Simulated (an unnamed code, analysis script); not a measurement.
# Co₃Sn₂S₂: fixed-moment calculation

Co₃Sn₂S₂, trigonal, space group R3̄m (No. 166); a = 5.357 Å and c = 13.127 Å. The total spin moment was held at a series of values (the cell holds 7 atoms), computed with PBE in the unnamed code (a plane-wave cutoff of 420 eV and 9 × 9 × 9 k-points). The second plot shows the slope dE/dM, which is the magnetic field needed to hold each moment (1 meV/μB is 17.3 T). Energies count from the state without a moment.

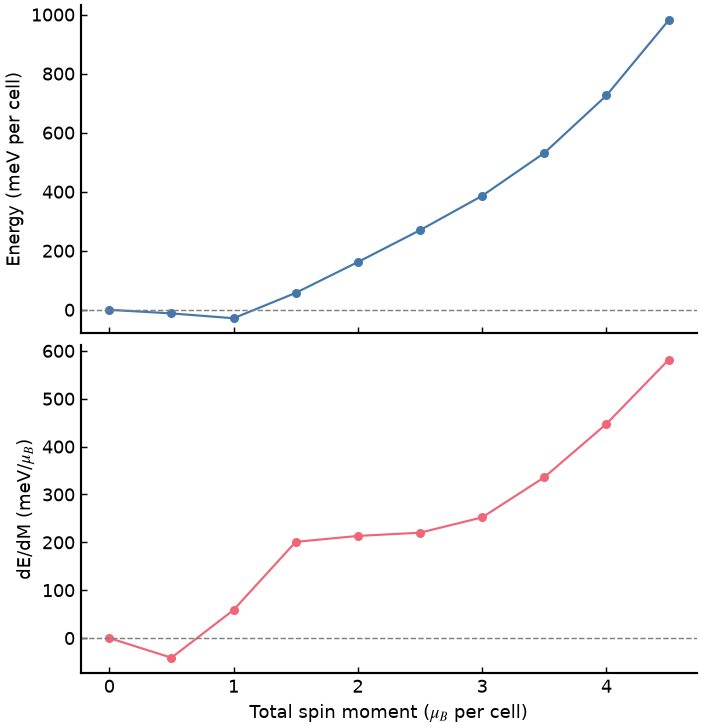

The energy falls as soon as a moment forms, so the state without spin is unstable. A run with a free moment settles at 0.97 μB per cell, where the slope vanishes. The lowest point of the curve is 28.6 meV below the state without spin. Holding 4.50 μB would take about 10000 T, far more than any laboratory magnet gives. The real crystal is a ferromagnet below about 175 K (arXiv:1908.08567).

Measured cost of this study's runs, whether or not they are used above (unnamed code, Co3Sn2S2, 7 atoms, k-mesh 9×9×9, cutoff 420 eV), on shared hosts:

| run | level | hardware | runs | wall time |
| --- | --- | --- | --- | --- |
| SCF, from a saved state | PBE, spin-polarised | 2 threads of Arm Neoverse N1 | 1 | 39 s |
| SCF | PBE | 1 thread of Arm Neoverse N1 | 2 | 45 to 48 s each |
| SCF | PBE, spin-polarised | 1 thread of Arm Neoverse N1 | 13 | 2.6 to 8.6 min each |

Each time is that of one step. Some steps read the files of earlier runs, which need not all be listed here.
